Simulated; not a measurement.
# Run report: KF, single-point calculation

System: KF (2 atoms in the cell).
Method: DFT PBE, scalar-relativistic, plane waves, PAW, no spin polarisation.

The structure derives from an entry of the Crystallography Open Database. It belongs to a series of runs on one base structure; here: volume 19.908 Å³/atom. Figures and captions count atoms from 1; the log counts them from 0 in places.

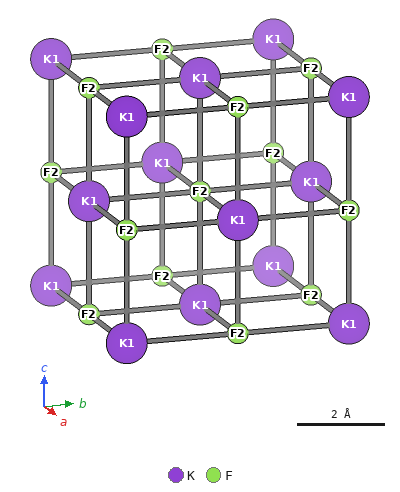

The input geometry (ball-and-stick view of the cell 4 times as large as that of the calculation, set on its symmetry axes, seen slightly off an axis; atoms are numbered from 1 in the order of the input). Near neighbours in the crystal (not all of them lie inside the picture): K has 6 F at 2.71 Å; F has 6 K at 2.71 Å.

## The input
```yaml
crystal:
  lattice:
    - [0.0, 2.7102459138, 2.7102459138]
    - [2.7102459138, 0.0, 2.7102459138]
    - [2.7102459138, 2.7102459138, 0.0]
  atoms:
    - { symbol: K, position: [0.0, 0.0, 0.0] }
    - { symbol: F, position: [0.5, 0.5, 0.5] }
basis:
  ecutwfc: 420
  ecutrho_ratio: 4
kpoints:
  mp_grid: { grid: [12, 12, 12] }
hamiltonian:
  xc: pbe
scf:
  occupations: { method: gaussian, width: 0.05 }
output:
  forces: true
  stress: true
  eigenvalues: true
```

Command:
```bash
dft run input.yaml --threads 8 --pin off --max-ram 15360MiB --backend cpu --events-out ev --progress --plain --runs-dir out
```

## Log
```
Engine: dft, aarch64-unknown-linux-gnu
Pseudopotentials: kind: paw
Pseudopotential: K, paw, valence charge 9, recommended cutoff 420 eV (normal), K.paw
Pseudopotential: F, paw, valence charge 7, recommended cutoff 420 eV (normal), F.paw
Functional definition: PBE
  parameter kappa = 0.804
  parameter beta = 0.06672455060314922
  exchange = pbe_x(kappa = kappa, mu = beta*pi^2/3)
  correlation = pbe_c(beta = beta)
Crystal: 2 atoms, lattice volume = 39.816 Å³
Basis set: ecut = 420 eV, 749 PW (Γ), exchange–correlation on 54×54×54 points (8 copies of the dense FFT grid, shifted against one another)
Bands: 12, of which v1, the nominal top of the filled ones, is band 8 counted from 1 (7 counted from 0)
Symmetry: 48 space group operations
Space group: Fm-3m (ITA 225), of the structure as read, at distance tolerance 3.4e-5 Å
k-points: 72 of 1728
Non-local potential: K, projectors of the file, l = 0: 3, l = 1: 2, l = 2: 2
Non-local potential: F, projectors of the file, l = 0: 2, l = 1: 2, l = 2: 1
PAW form: soft (Blöchl's): semilocal exchange-correlation on the pseudo side does not see the compensation charge
PAW one-centre angular grid: K, 110 points (default); XC on 64 Gauss nodes
PAW one-centre angular grid: F, 110 points (default); XC on 64 Gauss nodes
Initial density: superposition of atomic densities (neutral atoms: chi_scale 0, normalization atom), corrected by the library's trained network
Initial wavefunctions: pseudopotential atomic-orbital guess
Functional: x = pbe(κ = 0.804, μ = 0.2195149727645171), c = pbe(β = 0.06672455060314922)
SCF iter   1: F=—  HF=-2348.802982 eV  |F-HF|=—  |Δ(HF+E_count)|=         —  Δρ=6.63e-4  dr2=8.76e-5  ethr=1.77e-3  ⟨swp⟩=5.9  Hψ=5513  notcnv=0
preconditioner: auto → none  [insulator: Δε(μ)=5.960 eV  Ē_g=17.448 eV  σ=0.050 eV  W_gap=1.00  n_scr=14 (ndim 8)  ℏωp=22.0 eV  f_vac=0.142  D(μ)=0.00/eV (n_scr^D=0)  ε∞_Penn≈2.6]
SCF iter   2: F=—  HF=-2348.802942 eV  |F-HF|=—  |Δ(HF+E_count)|=   3.92e-5  Δρ=1.01e-3  dr2=3.12e-4  ethr=5.47e-7  ⟨swp⟩=2.2  Hψ=2038  notcnv=0
SCF iter   3: F=—  HF=-2348.802887 eV  |F-HF|=—  |Δ(HF+E_count)|=   5.49e-5  Δρ=3.95e-4  dr2=5.41e-5  ethr=5.47e-7  ⟨swp⟩=2.0  Hψ=1352  notcnv=0
SCF iter   4: F=—  HF=-2348.802908 eV  |F-HF|=—  |Δ(HF+E_count)|=   2.09e-5  Δρ=1.89e-4  dr2=9.92e-6  ethr=3.38e-7  ⟨swp⟩=2.0  Hψ=1368  notcnv=0
SCF iter   5: F=—  HF=-2348.802910 eV  |F-HF|=—  |Δ(HF+E_count)|=   1.86e-6  Δρ=1.51e-4  dr2=7.00e-6  ethr=6.20e-8  ⟨swp⟩=1.0  Hψ=864  notcnv=0
SCF iter   6: F=—  HF=-2348.802909 eV  |F-HF|=—  |Δ(HF+E_count)|=   1.36e-6  Δρ=7.25e-5  dr2=1.65e-6  ethr=4.37e-8  ⟨swp⟩=1.1  Hψ=876  notcnv=0
SCF iter   7: F=-2348.802908 eV  HF=-2348.802908 eV  |F-HF|=4.66e-8  |Δ(HF+E_count)|=   4.00e-7  Δρ=1.29e-5  dr2=5.42e-8  ethr=6.25e-10  ⟨swp⟩=3.0  Hψ=3181  notcnv=0
SCF 1 converged in 7 iterations: F = -2348.802908 eV  dr2 = 5.42e-8
  greatest PAW one-centre occupation: 0.987 electrons in one spin orbital (limit 2), on the K atom at site 0 (counted from 0), in its partial waves of l = 0
```

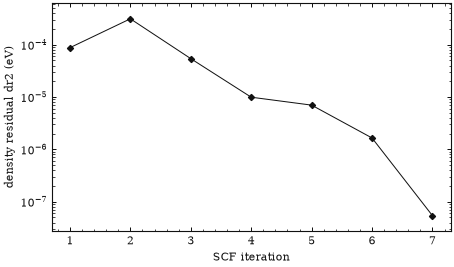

Convergence of the self-consistent field: density residual dr2 against the SCF iteration. The residual comes down, with one marked jump up, by a factor of about 4, at step 2.

```
SCF converged after 7 iterations
Free energy (F): -2348.802908 eV
Harris-Foulkes:  -2348.802908 eV  (|F-HF|=4.66e-8)
Internal energy: -2348.802908 eV  (E = F + TS)
E sigma→0 (E₀):  -2348.802908 eV
Fermi energy:    4.154223 eV
--- Per-component energies (eV) ---
  E_band       = -130.679866
  E_kinetic    = 461.767458
  E_local      = -1133.087130  (includes V_loc(G=0)·N_el)
  E_nonlocal   = 85.888388
  E_hartree    = 409.113188
  E_xc         = -216.304458
  E_vxc        = -268.857503  (∫ρ·V_xc dr)
  E_paw        = -982.118295  (= ΣΔE_a)
  E_vpaw       = -94.613651  (= ΣTr[D̂ρ^β])
  E_aug_tail   = 0.002057  (compensation charges beyond the density's cutoff)
  E_ewald      = -974.064116
  E_smearing   = -0.000000  (= −TS)
  E_closure    = 0.000000  (closes the sum)
  Σ components = -2348.802908   (vs F -2348.802908, Δ=0.00e0)
--- Forces (eV/Å), atoms counted from 1 ---
  atom   1  K     -0.00000000     0.00000000    -0.00000000
  atom   2  F      0.00000000    -0.00000000    -0.00000000
  max |Σ_I F_I| component: 3.90e-29 eV/Å
--- Stress (GPa, compression-positive) ---
        0.004492       0.000000       0.000000
       -0.000000       0.004492       0.000000
       -0.000000      -0.000000       0.004492
  P = ⅓ Tr σ = 0.0045 GPa (0.045 kbar)
--- Band table (eV; the first three rows and the last of 72) ---
  k-point 0: bands = ["-25.0722", "-17.4583", "-8.3518", "-8.3518", "-8.3518", "1.1731", "1.1731", "1.1731", "7.1349", "11.7262", "11.7262", "11.7262"]
  k-point 1: bands = ["-25.0671", "-17.4628", "-8.3689", "-8.3542", "-8.3542", "1.1109", "1.1510", "1.1510", "7.3247", "11.6060", "11.8155", "11.8155"]
  k-point 2: bands = ["-25.0531", "-17.4750", "-8.4154", "-8.3605", "-8.3605", "0.9545", "1.0918", "1.0918", "7.8506", "11.3489", "12.0637", "12.0637"]
  k-point 71: bands = ["-24.9754", "-17.4871", "-8.6879", "-8.6879", "-8.4333", "0.7998", "0.9994", "0.9994", "10.7617", "10.7617", "12.1255", "14.2044"]
```

## Results in brief

- outcome: converged
- space group (tolerance 0.01 Å): Fm-3m (225)
- electrons treated: 16
- free energy: −2348.8029 eV
- Fermi energy: 4.154 eV
- gap on the k-point mesh: 5.96 eV
- pressure: 0.00 GPa
- largest force (length of the vector): under 0.001 eV/Å
- hardware: 8 threads of Arm Neoverse V1, 24 GiB of memory available, shared host
- peak memory: 0.33 GiB

Timing: the PBE single point behind this (2 atoms in its input) needed 0.46 s on 8 threads of Arm Neoverse V1. The machine was shared, so the time is rough. The program was a development build.
